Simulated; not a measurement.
**Run report: C2H3BFNO, molecular dynamics (part 1 of 2)**

C2H3BFNO, computed with RKS r2SCAN/6-31G*.

The geometry comes from this level: PBE0-D4/def2-TZVP. Figures and captions count atoms from 1; the log counts them from 0 in places.

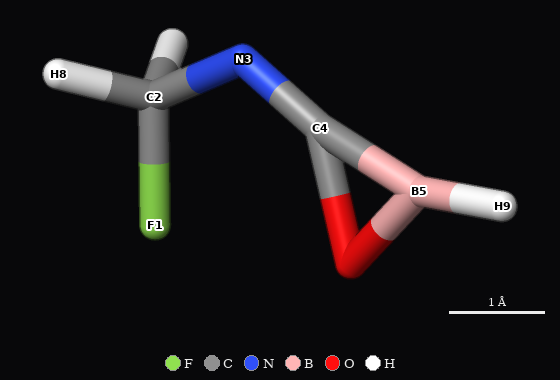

Figure 1. The starting structure (stick view, seen at a tilt; atoms are numbered from 1 in the order of the input). Bond lengths as drawn: B–C 1.47 Å, B–H 1.18 Å, B–O 1.35 Å, C–F 1.38 Å, C–H 1.09 Å, C–N 1.23 to 1.41 Å and C–O 1.46 Å.

**Input**
```yaml
crystal:
  periodic: [false, false, false]
  atoms:
    - {symbol: F, position_ang: [-1.102839, -1.536409, 0.320608]}
    - {symbol: C, position_ang: [-0.238210, -0.969862, 1.230566]}
    - {symbol: N, position_ang: [0.477881, 0.155273, 0.761300]}
    - {symbol: C, position_ang: [0.400161, 0.663109, -0.359857]}
    - {symbol: B, position_ang: [0.473379, 1.428894, -1.618333]}
    - {symbol: O, position_ang: [-0.371336, 0.372127, -1.569405]}
    - {symbol: H, position_ang: [-0.825060, -0.665949, 2.103084]}
    - {symbol: H, position_ang: [0.482590, -1.737999, 1.527953]}
    - {symbol: H, position_ang: [0.791935, 2.244517, -2.413016]}
basis:
  gaussian: {orbitals: "6-31G*"}
hamiltonian: {xc: {name: r2SCAN}}
md: {timestep: 0.5 fs, n_steps: 30, ensemble: nvt_nose_hoover, temperature: 1500, initial_velocities: maxwell_boltzmann, seed: 651}
```

Machine: 4 threads of AMD EPYC, 15 GiB of memory available, shared host.

Launch command:
```bash
dft run in.yaml --threads 4 --pin off --events-out ev --progress --plain --max-ram 10444MiB
```

**The program's output**
```
Functional definition: r2SCAN
  name "r2SCAN"
  cite "Furness, Kaplan, Ning, Perdew & Sun, J. Phys. Chem. Lett. 11, 8208 (2020) doi:10.1021/acs.jpclett.0c02405"
  cite "Furness, Kaplan, Ning, Perdew & Sun, J. Phys. Chem. Lett. 11, 9248 (2020) doi:10.1021/acs.jpclett.0c03077"
  parent r2scan
  parameter k0 = 0.174
  parameter k1 = 0.065
  parameter a1 = 4.9479
  exchange = r2scan_x(k0 = k0, k1 = k1, a1 = a1)
  correlation = r2scan_c
1038 factors; their error is unknown
mean field evaluation 1: about -9042.4911 eV, gradient 4.8e1 eV
mean field evaluation 2: about -9035.5668 eV, gradient 7.5e1 eV
mean field evaluation 4: about -9046.8345 eV, gradient 5.3e0 eV
mean field evaluation 8: about -9046.8948 eV, gradient 2.0e-1 eV
mean field evaluation 16: about -9046.8162 eV, gradient 2.6e-4 eV
mean field -9046.81620501 eV, -332.4643633818 hartree, gradient 6.5e-5 eV, S^2 0.000000; 0 other end points of the search recorded, 0 dependent functions left out
the calculation of the forces begins
reference -9046.81621110 eV, -332.4643636055 hartree; 22, 22 occupied and 74, 74 virtual orbitals, 1038 factors
md step     0: t =     0.00 fs  T =  1500.0 K  F+E_penalty+E_count = -9046.81620501 eV  E_kin = 1.357230 eV  conserved = -9045.45897502 eV  (29 SCF iters)
these checks for a lower state are left out or cut short: starts, cluster_reference, orbital_swaps, neighbouring_geometries, increment
1038 factors; their error is unknown
mean field -9046.78460890 eV, -332.4632022461 hartree, gradient 1.5e-5 eV, S^2 0.000000; 0 other end points of the search recorded, 0 dependent functions left out
the calculation of the forces begins
reference -9046.78461496 eV, -332.4632024688 hartree; 22, 22 occupied and 74, 74 virtual orbitals, 1038 factors
md step     1: t =     0.50 fs  T =  1465.5 K  F+E_penalty+E_count = -9046.78460890 eV  E_kin = 1.325994 eV  conserved = -9045.45861468 eV  (33 SCF iters)
[... from here on the SCF iterations and repeated set-up lines of each step are left out, up to the last step ...]
md step     2: t =     1.00 fs  T =  1363.8 K  F+E_penalty+E_count = -9046.69098049 eV  E_kin = 1.233976 eV  conserved = -9045.45700703 eV  (33 SCF iters)
md step     3: t =     1.50 fs  T =  1223.5 K  F+E_penalty+E_count = -9046.56154471 eV  E_kin = 1.107086 eV  conserved = -9045.45446772 eV  (33 SCF iters)
md step     4: t =     2.00 fs  T =  1087.2 K  F+E_penalty+E_count = -9046.43576702 eV  E_kin = 0.983736 eV  conserved = -9045.45205631 eV  (34 SCF iters)
md step     5: t =     2.50 fs  T =   994.0 K  F+E_penalty+E_count = -9046.35034111 eV  E_kin = 0.899362 eV  conserved = -9045.45103175 eV  (33 SCF iters)
md step     6: t =     3.00 fs  T =   960.4 K  F+E_penalty+E_count = -9046.32079195 eV  E_kin = 0.869008 eV  conserved = -9045.45187697 eV  (33 SCF iters)
md step     7: t =     3.50 fs  T =   973.4 K  F+E_penalty+E_count = -9046.33448432 eV  E_kin = 0.880763 eV  conserved = -9045.45387012 eV  (34 SCF iters)
md step     8: t =     4.00 fs  T =  1000.5 K  F+E_penalty+E_count = -9046.36085513 eV  E_kin = 0.905316 eV  conserved = -9045.45576049 eV  (34 SCF iters)
md step     9: t =     4.50 fs  T =  1009.3 K  F+E_penalty+E_count = -9046.36966699 eV  E_kin = 0.913257 eV  conserved = -9045.45672012 eV  (34 SCF iters)
md step    10: t =     5.00 fs  T =   981.0 K  F+E_penalty+E_count = -9046.34384732 eV  E_kin = 0.887607 eV  conserved = -9045.45665339 eV  (33 SCF iters)
md step    11: t =     5.50 fs  T =   913.5 K  F+E_penalty+E_count = -9046.28191774 eV  E_kin = 0.826552 eV  conserved = -9045.45589155 eV  (34 SCF iters)
md step    12: t =     6.00 fs  T =   817.1 K  F+E_penalty+E_count = -9046.19357525 eV  E_kin = 0.739363 eV  conserved = -9045.45485594 eV  (33 SCF iters)
md step    13: t =     6.50 fs  T =   707.8 K  F+E_penalty+E_count = -9046.09355007 eV  E_kin = 0.640467 eV  conserved = -9045.45384718 eV  (33 SCF iters)
md step    14: t =     7.00 fs  T =   602.0 K  F+E_penalty+E_count = -9045.99682102 eV  E_kin = 0.544667 eV  conserved = -9045.45303629 eV  (33 SCF iters)
md step    15: t =     7.50 fs  T =   513.1 K  F+E_penalty+E_count = -9045.91575859 eV  E_kin = 0.464268 eV  conserved = -9045.45248860 eV  (33 SCF iters)
md step    16: t =     8.00 fs  T =   450.6 K  F+E_penalty+E_count = -9045.85885206 eV  E_kin = 0.407750 eV  conserved = -9045.45221547 eV  (34 SCF iters)
md step    17: t =     8.50 fs  T =   419.3 K  F+E_penalty+E_count = -9045.83036341 eV  E_kin = 0.379393 eV  conserved = -9045.45220092 eV  (54 SCF iters)
md step    18: t =     9.00 fs  T =   419.4 K  F+E_penalty+E_count = -9045.83049251 eV  E_kin = 0.379436 eV  conserved = -9045.45241350 eV  (34 SCF iters)
md step    19: t =     9.50 fs  T =   447.1 K  F+E_penalty+E_count = -9045.85585306 eV  E_kin = 0.404546 eV  conserved = -9045.45280982 eV  (34 SCF iters)
md step    20: t =    10.00 fs  T =   495.7 K  F+E_penalty+E_count = -9045.90019361 eV  E_kin = 0.448536 eV  conserved = -9045.45333403 eV  (34 SCF iters)
md step    21: t =    10.50 fs  T =   556.3 K  F+E_penalty+E_count = -9045.95534759 eV  E_kin = 0.503312 eV  conserved = -9045.45392111 eV  (33 SCF iters)
md step    22: t =    11.00 fs  T =   618.9 K  F+E_penalty+E_count = -9046.01233402 eV  E_kin = 0.559960 eV  conserved = -9045.45451038 eV  (33 SCF iters)
md step    23: t =    11.50 fs  T =   673.9 K  F+E_penalty+E_count = -9046.06240100 eV  E_kin = 0.609769 eV  conserved = -9045.45506114 eV  (34 SCF iters)
md step    24: t =    12.00 fs  T =   712.9 K  F+E_penalty+E_count = -9046.09779824 eV  E_kin = 0.645023 eV  conserved = -9045.45553691 eV  (33 SCF iters)
md step    25: t =    12.50 fs  T =   729.1 K  F+E_penalty+E_count = -9046.11247645 eV  E_kin = 0.659739 eV  conserved = -9045.45586070 eV  (33 SCF iters)
md step    26: t =    13.00 fs  T =   719.6 K  F+E_penalty+E_count = -9046.10345765 eV  E_kin = 0.651146 eV  conserved = -9045.45581650 eV  (34 SCF iters)
md step    27: t =    13.50 fs  T =   688.2 K  F+E_penalty+E_count = -9046.07390951 eV  E_kin = 0.622677 eV  conserved = -9045.45512421 eV  (35 SCF iters)
md step    28: t =    14.00 fs  T =   649.2 K  F+E_penalty+E_count = -9046.03683689 eV  E_kin = 0.587391 eV  conserved = -9045.45372230 eV  (34 SCF iters)
md step    29: t =    14.50 fs  T =   627.1 K  F+E_penalty+E_count = -9046.01496812 eV  E_kin = 0.567441 eV  conserved = -9045.45218691 eV  (34 SCF iters)
these checks for a lower state are left out or cut short: starts, cluster_reference, orbital_swaps, neighbouring_geometries, increment
1038 factors; their error is unknown
mean field evaluation 256: about -9046.0317 eV, gradient 3.7e-3 eV
mean field -9046.03168339 eV, -332.4355327441 hartree, gradient 2.0e-5 eV, S^2 0.000000; 0 other end points of the search recorded, 0 dependent functions left out
the calculation of the forces begins
reference -9046.03168951 eV, -332.4355329690 hartree; 22, 22 occupied and 74, 74 virtual orbitals, 1038 factors
1038 factors; their error is unknown
mean field -9046.03168339 eV, -332.4355327441 hartree, gradient 2.0e-5 eV, S^2 0.000000; 1 other end points of the search recorded, 0 dependent functions left out
the calculation of the forces begins
reference -9046.03168951 eV, -332.4355329690 hartree; 22, 22 occupied and 74, 74 virtual orbitals, 1038 factors
md step    30: t =    15.00 fs  T =   646.7 K  F+E_penalty+E_count = -9046.03168339 eV  E_kin = 0.585172 eV  conserved = -9045.45157083 eV  (53 SCF iters)
```

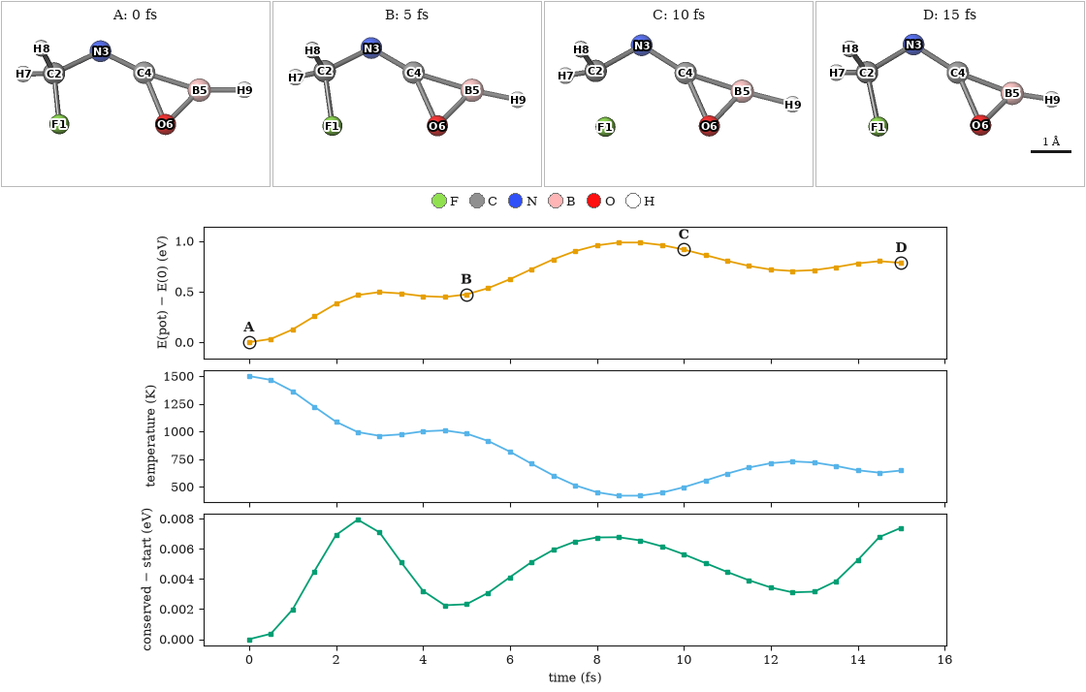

Figure 2. Frames of the molecular dynamics (ball-and-stick, seen at a tilt) above the curves, on which the letters mark them. The trajectory kept here has 31 frames over 15 fs. The temperature starts at 1500 K, ranges from 419 to 1500 K and averages 585 K over the second half. The potential energy ends 0.785 eV above its first value. The conserved quantity stays within 0.0079 eV. After an unweighted best fit of the last frame on the first, the root-mean-square displacement is 0.13 Å.

```
Total energy: -9046.03168951 eV, -332.4355329690 hartree
Atom 0 at    -1.126014    -1.461801     0.218070 Å, force     1.523318     0.667280     2.099021 eV/Å
Atom 1 at    -0.238802    -0.970317     1.281601 Å, force    -0.184850     0.220302    -1.477093 eV/Å
Atom 2 at     0.596489     0.180888     0.881881 Å, force    -2.120678    -0.240993    -3.995609 eV/Å
Atom 3 at     0.407719     0.603685    -0.356021 Å, force     0.944598     0.443871     2.267643 eV/Å
Atom 4 at     0.361006     1.445288    -1.605199 Å, force     0.014366    -3.125917     3.495935 eV/Å
Atom 5 at    -0.352756     0.301903    -1.617655 Å, force    -0.457658    -1.120565     1.131010 eV/Å
Atom 6 at    -0.814247    -0.676383     2.151268 Å, force    -0.764423     0.404374    -0.027024 eV/Å
Atom 7 at     0.394725    -1.766500     1.662849 Å, force     0.319128    -0.540271    -0.567269 eV/Å
Atom 8 at     0.484833     2.173598    -2.367914 Å, force     0.726198     3.291920    -2.926613 eV/Å
Dipole moment:     0.108198     0.173316     0.059018 e Å
```

**Trajectory as extended XYZ (Å, eV, eV/Å), 31 frames, from step=0 to step=30**
```
9
Properties=species:S:1:pos:R:3:forces:R:3 step=0 time_fs=0.0 energy=-9046.81620 temperature=1500.0
F    -1.1028   -1.5364    0.3206   -0.2551  -0.1382  -0.3215
C    -0.2382   -0.9699    1.2306   -0.0409  -0.0902   0.0717
N     0.4779    0.1553    0.7613    0.2944  -0.1248   0.9038
C     0.4002    0.6631   -0.3599    0.3153   0.5278  -0.2674
B     0.4734    1.4289   -1.6183    0.3043   0.3329   0.0694
O    -0.3713    0.3721   -1.5694   -0.7261  -0.5701  -0.5862
H    -0.8251   -0.6659    2.1031   -0.0232   0.0621   0.1467
H     0.4826   -1.7380    1.5280    0.1253  -0.0600   0.0816
H     0.7919    2.2445   -2.4130    0.0061   0.0605  -0.0982
9
Properties=species:S:1:pos:R:3:forces:R:3 step=1 time_fs=0.5 energy=-9046.78461 temperature=1465.5
F    -1.1055   -1.5351    0.3153   -0.0575  -0.0033  -0.1323
C    -0.2348   -0.9682    1.2375   -0.2190  -0.1148  -0.7073
N     0.4833    0.1576    0.7661    0.2216  -0.3811   1.1946
C     0.3994    0.6558   -0.3540    0.3044   1.0581  -1.2163
B     0.4732    1.4377   -1.6220   -0.2307  -0.9504   1.1401
O    -0.3724    0.3685   -1.5731   -0.4233  -0.3056  -0.3699
H    -0.8281   -0.6660    2.0865   -0.2403   0.1835   0.5940
H     0.4733   -1.7389    1.5194    0.3504  -0.2614   0.2373
H     0.7661    2.2188   -2.4100    0.2944   0.7750  -0.7403
9
Properties=species:S:1:pos:R:3:forces:R:3 step=2 time_fs=1.0 energy=-9046.69098 temperature=1363.8
F    -1.1082   -1.5338    0.3100    0.1260   0.1201   0.0442
C    -0.2314   -0.9666    1.2443   -0.3596  -0.1349  -1.4351
N     0.4887    0.1598    0.7711    0.1528  -0.6142   1.4521
C     0.3987    0.6487   -0.3483    0.2856   1.5350  -2.0752
B     0.4729    1.4464   -1.6254   -0.7344  -2.2124   2.2222
O    -0.3734    0.3649   -1.5769   -0.1371  -0.0574  -0.1528
H    -0.8317   -0.6656    2.0714   -0.4575   0.2991   1.0155
H     0.4649   -1.7404    1.5115    0.5526  -0.4493   0.3802
H     0.7409    2.1949   -2.4087    0.5717   1.5141  -1.4511
9
Properties=species:S:1:pos:R:3:forces:R:3 step=3 time_fs=1.5 energy=-9046.56155 temperature=1223.5
F    -1.1108   -1.5325    0.3047    0.2962   0.2324   0.2083
C    -0.2280   -0.9650    1.2509   -0.4776  -0.1593  -2.0508
N     0.4941    0.1619    0.7764    0.0865  -0.8133   1.6532
C     0.3980    0.6419   -0.3431    0.2613   1.9422  -2.8113
B     0.4725    1.4545   -1.6283   -1.1603  -3.3322   3.2014
O    -0.3745    0.3612   -1.5807    0.1258   0.1671   0.0623
H    -0.8365   -0.6645    2.0587   -0.6374   0.3901   1.3598
H     0.4579   -1.7430    1.5045    0.7084  -0.5974   0.5008
H     0.7171    2.1747   -2.4110    0.7971   2.1703  -2.1236
9
Properties=species:S:1:pos:R:3:forces:R:3 step=4 time_fs=2.0 energy=-9046.43577 temperature=1087.2
F    -1.1134   -1.5311    0.2994    0.4542   0.3346   0.3610
C    -0.2248   -0.9634    1.2570   -0.5949  -0.1954  -2.4999
N     0.4996    0.1639    0.7819    0.0207  -0.9698   1.7770
C     0.3974    0.6355   -0.3384    0.2349   2.2687  -3.3990
B     0.4718    1.4619   -1.6304   -1.4653  -4.1732   3.9271
O    -0.3756    0.3576   -1.5845    0.3609   0.3629   0.2722
H    -0.8427   -0.6624    2.0493   -0.7396   0.4378   1.5792
H     0.4525   -1.7470    1.4986    0.7980  -0.6810   0.5920
H     0.6952    2.1597   -2.4183    0.9312   2.6154  -2.6096
9
Properties=species:S:1:pos:R:3:forces:R:3 step=5 time_fs=2.5 energy=-9046.35034 temperature=994.0
F    -1.1160   -1.5297    0.2942    0.6015   0.4277   0.5040
C    -0.2217   -0.9619    1.2626   -0.7321  -0.2487  -2.7497
N     0.5050    0.1657    0.7878   -0.0470  -1.0780   1.8070
C     0.3969    0.6295   -0.3345    0.2102   2.5086  -3.8213
B     0.4708    1.4684   -1.6317   -1.6291  -4.6334   4.2629
O    -0.3767    0.3540   -1.5883    0.5661   0.5278   0.4741
H    -0.8507   -0.6593    2.0436   -0.7337   0.4290   1.6434
H     0.4490   -1.7526    1.4942    0.8097  -0.6832   0.6499
H     0.6755    2.1509   -2.4318    0.9545   2.7501  -2.7704
9
Properties=species:S:1:pos:R:3:forces:R:3 step=6 time_fs=3.0 energy=-9046.32079 temperature=960.4
F    -1.1185   -1.5282    0.2891    0.7391   0.5127   0.6386
C    -0.2187   -0.9605    1.2677   -0.9001  -0.3225  -2.7995
N     0.5105    0.1673    0.7939   -0.1189  -1.1355   1.7336
C     0.3964    0.6240   -0.3312    0.1908   2.6616  -4.0708
B     0.4695    1.4738   -1.6321   -1.6645  -4.6937   4.1509
O    -0.3776    0.3506   -1.5919    0.7413   0.6627   0.6650
H    -0.8605   -0.6552    2.0419   -0.6095   0.3611   1.5504
H     0.4475   -1.7599    1.4914    0.7432  -0.5994   0.6749
H     0.6581    2.1487   -2.4520    0.8785   2.5529  -2.5432
9
Properties=species:S:1:pos:R:3:forces:R:3 step=7 time_fs=3.5 energy=-9046.33448 temperature=973.4
F    -1.1209   -1.5267    0.2840    0.8682   0.5902   0.7663
C    -0.2159   -0.9590    1.2722   -1.0961  -0.4179  -2.6805
N     0.5159    0.1687    0.8004   -0.1970  -1.1431   1.5546
C     0.3959    0.6191   -0.3289    0.1798   2.7321  -4.1502
B     0.4677    1.4782   -1.6315   -1.6117  -4.4295   3.6464
O    -0.3784    0.3472   -1.5955    0.8885   0.7710   0.8422
H    -0.8718   -0.6502    2.0439   -0.3817   0.2432   1.3258
H     0.4477   -1.7686    1.4901    0.6096  -0.4385   0.6704
H     0.6429    2.1526   -2.4783    0.7404   2.0925  -1.9749
9
Properties=species:S:1:pos:R:3:forces:R:3 step=8 time_fs=4.0 energy=-9046.36086 temperature=1000.5
F    -1.1231   -1.5251    0.2790    0.9891   0.6610   0.8884
C    -0.2133   -0.9577    1.2762   -1.3058  -0.5326  -2.4442
N     0.5213    0.1700    0.8071   -0.2827  -1.1050   1.2751
C     0.3954    0.6148   -0.3273    0.1791   2.7282  -4.0713
B     0.4657    1.4816   -1.6301   -1.5176  -3.9706   2.8881
O    -0.3791    0.3439   -1.5990    1.0105   0.8569   1.0033
H    -0.8839   -0.6446    2.0490   -0.0841   0.0928   1.0138
H     0.4494   -1.7784    1.4905    0.4281  -0.2208   0.6422
H     0.6293    2.1615   -2.5093    0.5832   1.4900  -1.1953
```

The run behind this (9 atoms in its input) needed 18 s of wall time on 4 threads of AMD EPYC 9R45. The machine was shared, and the program was a development build.
